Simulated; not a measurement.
System: Ta.

Input file:

```
crystal:
  lattice:
    a: 2.983991
    b: 2.983991
    c: 2.983991
    alpha: 60.0
    beta: 60.0
    gamma: 60.0
  atoms:
    - { symbol: Ta, position: [0.0, 0.0, 0.0] }
basis:
  ecutwfc: 420.0
kpoints:
  mp_grid:
    grid: [10, 10, 10]
    shift: [0.0, 0.0, 0.0]
hamiltonian:
  xc: pbe
  pseudopotentials:
    kind: paw
scf:
  occupations:
    method: fermi_dirac
relax:
  max_steps: 60
  cell: {}
output:
  write_density: true
  volumetric_format: npy
  elf: true
```

Launched as:

```sh
python
```

Below, planes, directions and counts refer to the conventional cell (a = 4.22 Å, b = 4.22 Å, c = 4.22 Å, α = 90.00°, β = 90.00°, γ = 90.00°).

The fields are those of the relaxed geometry.

Space group Fm-3m; computed without spin polarisation.

These are results of DFT PBE, plane waves, PAW, not measurements.

Question: What can the converged valence pseudo-density and electron localisation function tell about the bonding?

Answer: Ta–Ta (2.98 Å): ρ at the midpoint is about 0.27 e/Å³; the ELF is about 0.30 at the midpoint.

Question: Metal or insulator at this level of theory?

Answer: It is metallic or semimetallic at this level of theory: no gap opens.

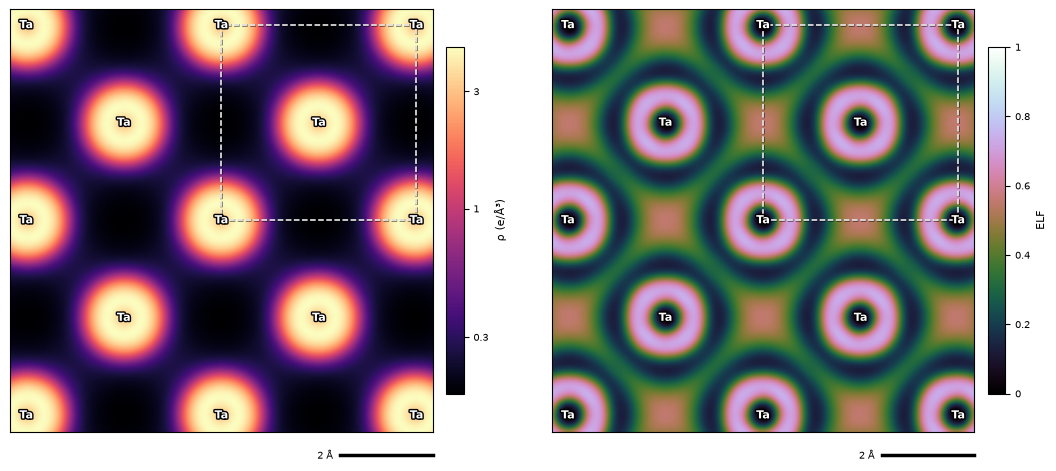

Computed valence pseudo-density and electron localisation function on the (100) plane of the conventional cell, in this order. 

Cost: the run behind this needed 1.2 s on one thread of AMD EPYC 7R13 (Zen 3). The host was shared with other jobs. The program was a development build.
